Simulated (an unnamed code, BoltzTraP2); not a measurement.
## Strain and the band edges of Ga2AsP

What does a small strain do to the gap and valleys of Ga2AsP? The cell was relaxed beforehand at this level; its volume lies 0.5 % under that of the starting entry.

Calculated with the unnamed code; DFT PBEsol, scalar-relativistic, plane waves, PAW.

## (1) Starting point

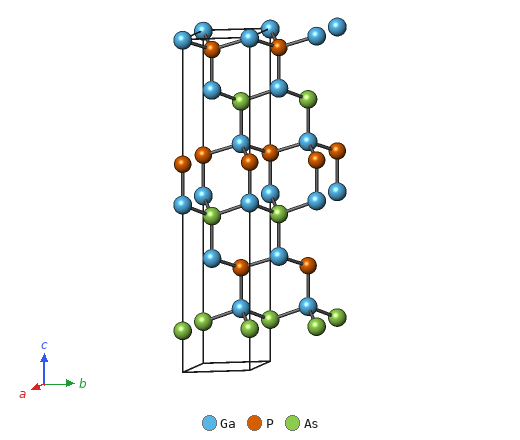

The starting structure, seen slightly off an axis (gallium blue, phosphorus orange, arsenic green). 1×2×1 cells are drawn. This picture shows the conventional cell, with its axes. Bonds to atoms that aren't drawn are left out. Some periodic images of atoms are drawn too.

Structure file:

```cif
data_structure
_symmetry_space_group_name_H-M 'R3m:H'
_symmetry_Int_Tables_number 160
_cell_length_a 3.9222
_cell_length_b 3.9222
_cell_length_c 19.2242
_cell_angle_alpha 90.000
_cell_angle_beta 90.000
_cell_angle_gamma 120.000
_cell_volume 256.12
loop_
_atom_site_label
_atom_site_type_symbol
_atom_site_symmetry_multiplicity
_atom_site_Wyckoff_symbol
_atom_site_fract_x
_atom_site_fract_y
_atom_site_fract_z
_atom_site_occupancy
Ga1 Ga 3 a 0.66667 0.33333 0.33084 1
Ga2 Ga 3 a 0.33333 0.66667 0.16924 1
P1 P 3 a 0.33333 0.66667 0.29178 1
As1 As 3 a 0.00000 0.00000 0.12481 1
```

## (2) Tight relaxation

The runs that follow take small differences, which need a base closer to rest than an ordinary relaxation gives.

Contents of input.yaml:

```yaml
crystal:
  lattice:
    - [1.9611088833, 1.1322465752, 6.4080537912]
    - [-1.9611088833, 1.1322465752, 6.4080537912]
    - [0.0, -2.2644936498, 6.408053703]
  atoms:
    - { symbol: Ga, position: [0.0024982906, 0.0024982906, 0.0024982906] }
    - { symbol: Ga, position: [0.4974280254, 0.4974280254, 0.4974280254] }
    - { symbol: P, position: [0.3748859362, 0.3748859362, 0.3748859362] }
    - { symbol: As, position: [0.8751877478, 0.8751877478, 0.8751877478] }
kpoints:
  mp_grid: { grid: [9, 9, 9] }
hamiltonian:
  xc: pbesol
scf:
  occupations: { method: fixed }
output:
  forces: true
  stress: true
  eigenvalues: true
relax:
  adjacent_minimum: "off"
  f_tol: 0.001
  max_steps: 60
  cell: { stress_tol: 0.01 }
```

Launch:

```sh
$ dft run input.yaml --threads 2 --pin off --max-ram 5120MiB --backend cpu --events-out ev --progress --plain --runs-dir out
```

Numbers of over 12 decimals in the logs are rounded to 6 here.

The program printed:

```text
[...]
cell:  # Å, volume = 85.3760 Å³
    - [1.961064, 1.132221, 6.408572]
    - [-1.961064, 1.132221, 6.408572]
    - [0, -2.264442, 6.408572]
  atoms:
    - { symbol: Ga, position: [0.00249574, 0.00249574, 0.00249574] }
    - { symbol: Ga, position: [0.497423, 0.497423, 0.497423] }
    - { symbol: P, position: [0.374885, 0.374885, 0.374885] }
    - { symbol: As, position: [0.875196, 0.875196, 0.875196] }
[key lines of the parts left out:]
SCF converged after 6 iterations
Free energy (F): -13040.877128 eV
Fermi energy:    7.682648 eV
P = ⅓ Tr σ = 0.0010 GPa (0.010 kbar)
```

Run time: 21 s. Hardware: 2 threads of Intel Xeon Platinum 8488C (Sapphire Rapids), shared host; peak memory 0.55 GiB; 41 s of CPU time.

Little changed from the start: no atom moved by 0.005 Å and no cell edge by 0.1 %.

Numbers from this step:

```
free energy                         : -13040.8771 eV
pressure                            : 9.75e-4 GPa
energy per atom                     : -3260.2193 eV
volume per atom                     : 21.34 Å³
VBM k                               : 0, 0, 0
CBM k                               : 0, 0, 0
gap on the ground-state mesh        : 0.9554 eV
direct gap on the ground-state mesh : 0.9554 eV
```

## (3) Effective masses

Central differences along 13 directions give the curvature at each extremum. Two step lengths are used, which the caption names.

Contents of input.yaml:

```yaml
crystal:
  lattice:
    - [1.961064327, 1.1322208506, 6.4085722417]
    - [-1.961064327, 1.1322208506, 6.4085722417]
    - [0.0, -2.2644422006, 6.4085721535]
  atoms:
    - { symbol: Ga, position: [0.002495738, 0.002495738, 0.002495738] }
    - { symbol: Ga, position: [0.4974230338, 0.4974230338, 0.4974230338] }
    - { symbol: P, position: [0.3748854151, 0.3748854151, 0.3748854151] }
    - { symbol: As, position: [0.8751958131, 0.8751958131, 0.8751958131] }
kpoints:
  mp_grid: { grid: [9, 9, 9] }
hamiltonian:
  xc: pbesol
scf:
  occupations: { method: gaussian, width: 0.01 }
  n_extra_bands: 10
output:
  eigenvalues: true
  eigenstates:
    kpoints:
      - [0.0, 0.0, 0.0]
      - [0.002496905, -0.002496905, 0.0]
      - [0.001441588, 0.001441588, -0.002883177]
      - [0.008159648, 0.008159648, 0.008159647]
      - [0.002784935, -0.000746221, -0.002038714]
      - [0.000746221, -0.002784935, 0.002038714]
      - [0.00753532, 0.004004164, 0.005769742]
      - [-0.004004164, -0.00753532, -0.005769742]
      [... 151 more points cut here ...]
checkpoint:
  read: start.run
  write: ck
  compress: false
  write_wavefunctions: false
  write_every: 100000
```

The program printed:

```text
Warning: checkpoint.read: basis.xc_grid differs: saved 2, current 1 (points along each axis for each point of the dense box; where the key is left out runs that use forces, runs that use the stress, dielectric runs by a finite field, finite-displacement phonons, runs of phonons.displacement_patterns under a GGA or a meta-GGA, phonons by method: dfpt, dielectric runs by the response, runs on support functions, runs on [...]
[...]
--- Band table (eV; the first three rows and the last of 85) ---
  k-point 0: bands = [... 19 lower, 6.3689, 7.5697, 7.6826, 7.6826, 8.6381, 8.8831, 11.2951, 11.2951, ... 6 higher]
  k-point 1: bands = [... 19 lower, 6.1961, 6.3137, 7.3149, 7.3440, 9.5485, 9.8397, 11.1232, 11.7655, ... 6 higher]
  k-point 2: bands = [... 19 lower, 4.5859, 5.8299, 6.6368, 6.6957, 9.9879, 10.4042, 11.0905, 12.5528, ... 6 higher]
  k-point 84: bands = [... 19 lower, 5.6920, 6.2946, 6.4811, 7.1414, 9.8314, 10.4341, 11.3883, 12.1273, ... 6 higher]
[key lines of the parts left out:]
SCF converged after 3 iterations
Free energy (F): -13040.877125 eV
Fermi energy:    8.160392 eV
```

Wall time 16 s (2 threads); peak memory 0.55 GiB; 31 s of CPU time.

Numbers from this step:

```
gap                             : 0.9554 eV
least direct gap at the extrema : 0.9554 eV
```

Principal masses from central differences at 0.008 and 0.03 1/Å; none where several bands meet, where no mass tensor could be fitted or where the gap at the point is too small for a parabola. Band extrema:

```
      band  point  k1    k2    k3  valleys in the zone  degeneracy  E - E_VBM (eV)  direct gap there (eV)  m1 (m_e)  m2 (m_e)  m3 (m_e)  DOS mass of one valley (m_e)  conductivity mass (m_e)  non-parabolicity (1/eV)
conduction      Γ   0     0     0                    1           1          0.9554                 0.9554    0.0753    0.0753    0.0878                        0.0793                   0.0791                      1.8
conduction      F   0  -0.5  -0.5                    3           1           1.114                  2.306     0.121     0.125      1.26                         0.268                    0.177                        -
   valence      Γ   0     0     0                    1           2               0                 0.9554         -         -         -                             -                        -                        -
```

The refined gap is 0.955 eV, within a few meV of the value on the ground-state mesh.

## (4) Strained cell: uniform, +0.5 %

Uniform scaling of the cell gives the volume potentials and the stiffness against it.

The cell differs from the one that the last finished run ended in (a 6.797 → 6.831 Å, b 6.797 → 6.831 Å, c 6.797 → 6.831 Å).

Contents of input.yaml:

```yaml
crystal:
  lattice:
    - [1.9708696486, 1.1378819549, 6.4406151029]
    - [-1.9708696486, 1.1378819549, 6.4406151029]
    - [0.0, -2.2757644116, 6.4406150143]
  atoms:
    - { symbol: Ga, position: [0.002495738, 0.002495738, 0.002495738] }
    - { symbol: Ga, position: [0.4974230338, 0.4974230338, 0.4974230338] }
    - { symbol: P, position: [0.3748854151, 0.3748854151, 0.3748854151] }
    - { symbol: As, position: [0.8751958131, 0.8751958131, 0.8751958131] }
kpoints:
  mp_grid: { grid: [6, 6, 6] }
hamiltonian:
  xc: pbesol
scf:
  occupations: { method: gaussian, width: 0.01 }
  n_extra_bands: 8
output:
  forces: true
  stress: true
  eigenvalues: true
  eigenstates:
    kpoints:
      - [0.0, 0.0, 0.0]
      - [0.0, 0.5, 0.5]
      - [0.5, 0.0, 0.5]
      - [0.5, 0.5, 0.0]
      - [0.0, 0.0, 0.0]
  write_potential: true
  volumetric_format: npy
relax:
  adjacent_minimum: "off"
  f_tol: 0.002
  max_steps: 30
```

The program printed:

```text
[...]
--- Relaxed structure (2 steps of the walk, 2 accepted, 0 SCFs on fresh bases) ---
  F+E_penalty+E_count = -13040.85229493 eV   max|allowed force component| = 1.490e-3 eV/Å
  atoms:
    - { symbol: Ga, position: [0.00246593, 0.00246593, 0.00246593] }
    - { symbol: Ga, position: [0.497463, 0.497463, 0.497463] }
    - { symbol: P, position: [0.374933, 0.374933, 0.374933] }
    - { symbol: As, position: [0.875138, 0.875138, 0.875138] }
[key lines of the parts left out:]
SCF converged after 5 iterations
Free energy (F): -13040.852295 eV
Fermi energy:    7.915452 eV
P = ⅓ Tr σ = -1.1084 GPa (-11.084 kbar)
```

The job ended after 6.3 s (2 threads; peak memory 0.46 GiB; 12 s of CPU time).

Hardly anything moved in the relaxation; the energy changed by under 0.2 meV an atom.

From the run's Fermi level; bands 1 to 23 are filled. Levels at the listed points:

```
 k1   k2   k3  band 21 (eV)  band 22 (eV)  band 23 (eV)  band 24 (eV)  band 25 (eV)  band 26 (eV)
  0    0    0       -0.5369       -0.4265       -0.4265        0.4265        0.7179         3.189
  0  0.5  0.5        -3.187        -1.634        -1.596        0.6506         0.929         1.171
0.5    0  0.5        -3.187        -1.634        -1.596        0.6506         0.929         1.171
0.5  0.5    0        -3.187        -1.634        -1.596        0.6506         0.929         1.171
  0    0    0       -0.5369       -0.4265       -0.4265        0.4265        0.7179         3.189
```

The pressure is -1.11 GPa.

## (5) Strained cell: uniform, -0.5 %

The same strain reversed: the difference of the two runs gives the linear term.

The cell differs from the one that the last finished run ended in (a 6.831 → 6.763 Å, b 6.831 → 6.763 Å, c 6.831 → 6.763 Å).

Changes to input.yaml since step 4:

```diff
@@ -2,5 +2,5 @@
   lattice:
-    - [1.9708696486, 1.1378819549, 6.4406151029]
-    - [-1.9708696486, 1.1378819549, 6.4406151029]
-    - [0.0, -2.2757644116, 6.4406150143]
+    - [1.9512590053, 1.1265597464, 6.3765293805]
+    - [-1.9512590053, 1.1265597464, 6.3765293805]
+    - [0.0, -2.2531199896, 6.3765292927]
   atoms:
```

The program printed:

```text
[...]
Crystal: 4 atoms, lattice volume = 84.102 Å³
Basis set: ecut = 420 eV, 1701 PW (Γ), FFT grids on a1−a2, a2, −a2+a3, exchange–correlation on 54×96×54 points (8 copies of the dense FFT grid, shifted against one another)
Bands: 31, of which v1, the nominal top of the filled ones, is band 23 counted from 1 (22 counted from 0)
Symmetry: 6 space group operations
[...]
--- Relaxed structure (3 steps of the walk, 3 accepted, 0 SCFs on fresh bases) ---
  F+E_penalty+E_count = -13040.85210676 eV   max|allowed force component| = 6.269e-4 eV/Å
  atoms:
    - { symbol: Ga, position: [0.00251188, 0.00251188, 0.00251188] }
    - { symbol: Ga, position: [0.497414, 0.497414, 0.497414] }
    - { symbol: P, position: [0.374839, 0.374839, 0.374839] }
    - { symbol: As, position: [0.875235, 0.875235, 0.875235] }
[key lines of the parts left out:]
SCF converged after 3 iterations
Free energy (F): -13040.852107 eV
Fermi energy:    8.412915 eV
P = ⅓ Tr σ = 1.1965 GPa (11.965 kbar)
```

Elapsed: 8.5 s, on 2 threads; peak memory 0.46 GiB; 17 s of CPU time.

No atom moved by 0.005 Å in the relaxation.

From the run's Fermi level; bands 1 to 23 are filled. Levels at the listed points:

```
 k1   k2   k3  band 21 (eV)  band 22 (eV)  band 23 (eV)  band 24 (eV)  band 25 (eV)  band 26 (eV)
  0    0    0       -0.6396       -0.5241       -0.5241        0.5241        0.7351          3.08
  0  0.5  0.5        -3.394        -1.781        -1.741        0.6221        0.7672         1.058
0.5    0  0.5        -3.394        -1.781        -1.741        0.6221        0.7672         1.058
0.5  0.5    0        -3.394        -1.781        -1.741        0.6221        0.7672         1.058
  0    0    0       -0.6396       -0.5241       -0.5241        0.5241        0.7351          3.08
```

The pressure is 1.20 GPa.

## (6) Strained cell: along x, +0.5 %

A stretch along x gives the potentials and stresses for that axis.

Changes to input.yaml since step 5:

```diff
@@ -2,5 +2,5 @@
   lattice:
-    - [1.9512590053, 1.1265597464, 6.3765293805]
-    - [-1.9512590053, 1.1265597464, 6.3765293805]
-    - [0.0, -2.2531199896, 6.3765292927]
+    - [1.9708696486, 1.1322208506, 6.4085722417]
+    - [-1.9708696486, 1.1322208506, 6.4085722417]
+    - [0.0, -2.2644422006, 6.4085721535]
   atoms:
```

The program printed:

```text
[...]
Crystal: 4 atoms, lattice volume = 85.803 Å³
Basis set: ecut = 420 eV, 1701 PW (Γ), FFT grids on a1−a2, a2, −a2+a3, exchange–correlation on 54×96×54 points (8 copies of the dense FFT grid, shifted against one another)
Bands: 31, of which v1, the nominal top of the filled ones, is band 23 counted from 1 (22 counted from 0)
Symmetry: 2 space group operations
[...]
--- Relaxed structure (4 steps of the walk, 4 accepted, 0 SCFs on fresh bases) ---
  F+E_penalty+E_count = -13040.85596873 eV   max|allowed force component| = 3.963e-4 eV/Å
  atoms:
    - { symbol: Ga, position: [0.00231207, 0.00231207, 0.00298385] }
    - { symbol: Ga, position: [0.497277, 0.497277, 0.497963] }
    - { symbol: P, position: [0.375022, 0.375022, 0.374479] }
    - { symbol: As, position: [0.875389, 0.875389, 0.874574] }
[key lines of the parts left out:]
SCF converged after 4 iterations
Free energy (F): -13040.855969 eV
Fermi energy:    8.083165 eV
P = ⅓ Tr σ = -0.3765 GPa (-3.765 kbar)
```

The job ended after 21 s (2 threads; peak memory 0.52 GiB).

Hardly anything moved in the relaxation; the energy changed by under 0.2 meV an atom.

From the run's Fermi level; bands 1 to 23 are filled. Levels at the listed points:

```
 k1   k2   k3  band 21 (eV)  band 22 (eV)  band 23 (eV)  band 24 (eV)  band 25 (eV)  band 26 (eV)
  0    0    0       -0.5622       -0.4883        -0.452         0.452         0.698         3.123
  0  0.5  0.5        -3.253        -1.675        -1.634        0.6608        0.8773         1.139
0.5    0  0.5        -3.253        -1.675        -1.634        0.6608        0.8773         1.139
0.5  0.5    0        -3.241        -1.681        -1.679        0.6168        0.8499         1.123
  0    0    0       -0.5622       -0.4883        -0.452         0.452         0.698         3.123
```

## (7) Strained cell: along x, -0.5 %

The opposite sign, so that central differences cancel the even orders.

Changes to input.yaml since step 6:

```diff
@@ -2,4 +2,4 @@
   lattice:
-    - [1.9708696486, 1.1322208506, 6.4085722417]
-    - [-1.9708696486, 1.1322208506, 6.4085722417]
+    - [1.9512590053, 1.1322208506, 6.4085722417]
+    - [-1.9512590053, 1.1322208506, 6.4085722417]
     - [0.0, -2.2644422006, 6.4085721535]
```

The program printed:

```text
[...]
Crystal: 4 atoms, lattice volume = 84.949 Å³
Basis set: ecut = 420 eV, 1701 PW (Γ), FFT grids on a1−a2, a2, −a2+a3, exchange–correlation on 54×96×54 points (8 copies of the dense FFT grid, shifted against one another)
Bands: 31, of which v1, the nominal top of the filled ones, is band 23 counted from 1 (22 counted from 0)
Symmetry: 2 space group operations
[...]
--- Relaxed structure (4 steps of the walk, 4 accepted, 0 SCFs on fresh bases) ---
  F+E_penalty+E_count = -13040.85563084 eV   max|allowed force component| = 1.011e-3 eV/Å
  atoms:
    - { symbol: Ga, position: [0.00269017, 0.00269017, 0.00195708] }
    - { symbol: Ga, position: [0.497589, 0.497589, 0.496921] }
    - { symbol: P, position: [0.374737, 0.374737, 0.375293] }
    - { symbol: As, position: [0.874984, 0.874984, 0.875829] }
[key lines of the parts left out:]
SCF converged after 2 iterations
Free energy (F): -13040.855631 eV
Fermi energy:    8.263358 eV
P = ⅓ Tr σ = 0.3909 GPa (3.909 kbar)
```

Elapsed: 21 s, on 2 threads; peak memory 0.52 GiB; 41 s of CPU time.

Hardly anything moved in the relaxation; the energy changed by under 0.2 meV an atom.

From the run's Fermi level; bands 1 to 23 are filled. Levels at the listed points:

```
 k1   k2   k3  band 21 (eV)  band 22 (eV)  band 23 (eV)  band 24 (eV)  band 25 (eV)  band 26 (eV)
  0    0    0       -0.6366       -0.5206       -0.4825        0.4825         0.724         3.088
  0  0.5  0.5        -3.348         -1.76        -1.723        0.5916        0.7973         1.068
0.5    0  0.5        -3.348         -1.76        -1.723        0.5916        0.7973         1.068
0.5  0.5    0        -3.325        -1.756        -1.678        0.6321        0.8182         1.095
  0    0    0       -0.6366       -0.5206       -0.4825        0.4825         0.724         3.088
```

## (8) Strained cell: along z, +0.5 %

A stretch along z gives the potentials and stresses for that axis.

The cell differs from the one that the last finished run ended in (a 6.794 → 6.827 Å, b 6.794 → 6.827 Å, c 6.797 → 6.827 Å).

Changes to input.yaml since step 7:

```diff
@@ -2,5 +2,5 @@
   lattice:
-    - [1.9512590053, 1.1322208506, 6.4085722417]
-    - [-1.9512590053, 1.1322208506, 6.4085722417]
-    - [0.0, -2.2644422006, 6.4085721535]
+    - [1.961064327, 1.1322208506, 6.4406151029]
+    - [-1.961064327, 1.1322208506, 6.4406151029]
+    - [0.0, -2.2644422006, 6.4406150143]
   atoms:
```

The program printed:

```text
[...]
Crystal: 4 atoms, lattice volume = 85.803 Å³
Basis set: ecut = 420 eV, 1701 PW (Γ), FFT grids on a1−a2, a2, −a2+a3, exchange–correlation on 54×96×54 points (8 copies of the dense FFT grid, shifted against one another)
Bands: 31, of which v1, the nominal top of the filled ones, is band 23 counted from 1 (22 counted from 0)
Symmetry: 6 space group operations
[...]
--- Relaxed structure (4 steps of the walk, 4 accepted, 0 SCFs on fresh bases) ---
  F+E_penalty+E_count = -13040.85545234 eV   max|allowed force component| = 1.832e-3 eV/Å
  atoms:
    - { symbol: Ga, position: [0.00238111, 0.00238111, 0.00238111] }
    - { symbol: Ga, position: [0.497322, 0.497322, 0.497322] }
    - { symbol: P, position: [0.375015, 0.375015, 0.375015] }
    - { symbol: As, position: [0.875281, 0.875281, 0.875281] }
[key lines of the parts left out:]
SCF converged after 2 iterations
Free energy (F): -13040.855452 eV
Fermi energy:    8.092726 eV
P = ⅓ Tr σ = -0.3767 GPa (-3.767 kbar)
```

The job ended after 9.9 s (2 threads; peak memory 0.46 GiB).

From the run's Fermi level; bands 1 to 23 are filled. Levels at the listed points:

```
 k1   k2   k3  band 21 (eV)  band 22 (eV)  band 23 (eV)  band 24 (eV)  band 25 (eV)  band 26 (eV)
  0    0    0       -0.6101       -0.4567       -0.4567        0.4566        0.7446         3.158
  0  0.5  0.5        -3.273        -1.714        -1.654        0.6114        0.8638         1.119
0.5    0  0.5        -3.273        -1.714        -1.654        0.6114        0.8638         1.119
0.5  0.5    0        -3.273        -1.714        -1.654        0.6114        0.8638         1.119
  0    0    0       -0.6101       -0.4567       -0.4567        0.4566        0.7446         3.158
```

(Part 1 of 2 ends here.)

[Launcher and loader lines and one remark on files are left out of these logs.]

[Logs are printed without paths, hosts, clocks, repeated set-up lines and the standing remarks that a program may print on its own settings, such as how far it seeks lower states.]

[Hosts, paths, dates, database ids (printed as entryN), source tags and the programs' standing remarks are cut or masked in the printed files.]
